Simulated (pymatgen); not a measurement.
# LuRu₃B₂ with part of its Lu replaced by Sm

LuRu₃B₂ (space group P6/mmm, No. 191), with a = 5.439 Å and c = 3.016 Å. Kinematic patterns for neutrons of 2.41 Å, with 30 % of the Lu atoms replaced at random by Sm. Each pattern is scaled to its strongest line.

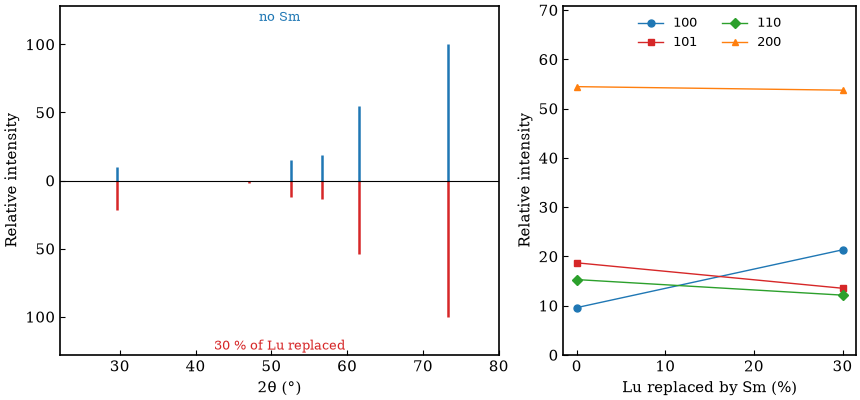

(100) at 29.64° changes most, from 10 % of the strongest line to 21 %. The cell was kept fixed, so the lines stay where they are; in a real solid solution the lattice constants would change too and shift them.

Unless a measurement is named, the values are calculated.

Measured cost of the runs behind these results (pymatgen, neutron powder pattern, LuB2Ru3): 2 runs, 1.1 s each, on 1 thread of Intel Xeon 6975P-C (Granite Rapids), shared host.
